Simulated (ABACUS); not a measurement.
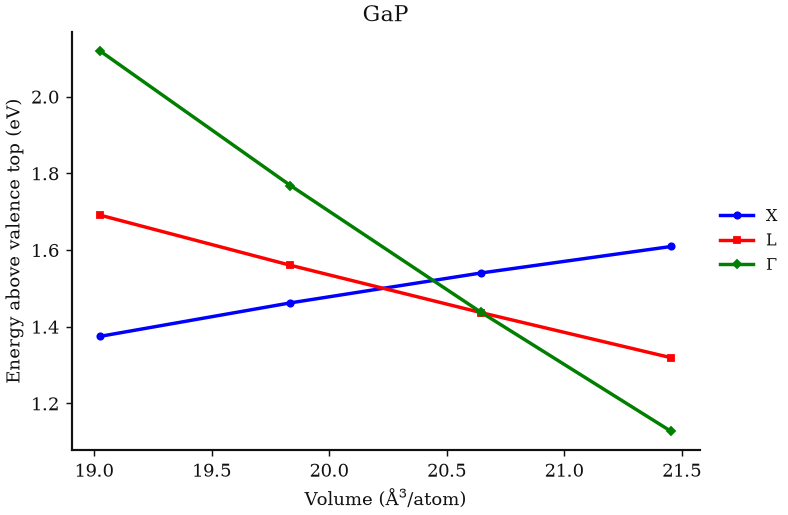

Lowest conduction level at each named k point, counted from the valence-band top at Γ.

System: zincblende GaP, space group F-43m (No. 216), 2 atoms in the primitive cell. The cell is scaled uniformly. Method: LDA, PseudoDojo NC SR 0.4.1 LDA standard, no spin polarisation, no spin-orbit coupling, 6×6×6 k mesh, 1102 eV cutoff, Fermi-Dirac smearing of 0.05 eV (ABACUS 3.10.1).

How does each level move from 19.03 Å³/atom to 21.45 Å³/atom?

Answer. X rises by 0.23 eV, L falls by 0.37 eV and Γ falls by 0.99 eV.

What are the deformation potentials dE/d ln V?

Answer. Straight lines against ln V have slopes of +2.0 eV at X, −3.1 eV at L and −8.3 eV at Γ.

Does the lowest of these conduction levels change place?

Answer. Going by straight lines between the points, the lowest is the one at X up to about 20.22 Å³/atom, the one at L up to about 20.64 Å³/atom and the one at Γ beyond. With the valence top at Γ, the lowest of these transitions turns from indirect to direct near 20.64 Å³/atom.

The values:
| volume | X (eV) | L (eV) | Γ (eV) | pressure (GPa) |
| --- | --- | --- | --- | --- |
| 19.03 Å³/atom | 1.38 | 1.69 | 2.12 | 2.6 |
| 19.84 Å³/atom | 1.46 | 1.56 | 1.77 | −1.3 |
| 20.65 Å³/atom | 1.54 | 1.44 | 1.44 | −4.4 |
| 21.45 Å³/atom | 1.61 | 1.32 | 1.13 | −6.8 |

Measured GaP has its conduction bottom near X; the order of its valleys hangs on the functional and the volume. LDA, GGA and most meta-GGA functionals understate gaps.

Run times: 4 timed runs behind this (inputs of 2 atoms) needed 4.1 to 4.2 s of wall time each, on 4 MPI ranks of Intel Xeon Platinum 8488C (Sapphire Rapids). The hosts were shared, so the times are rough.
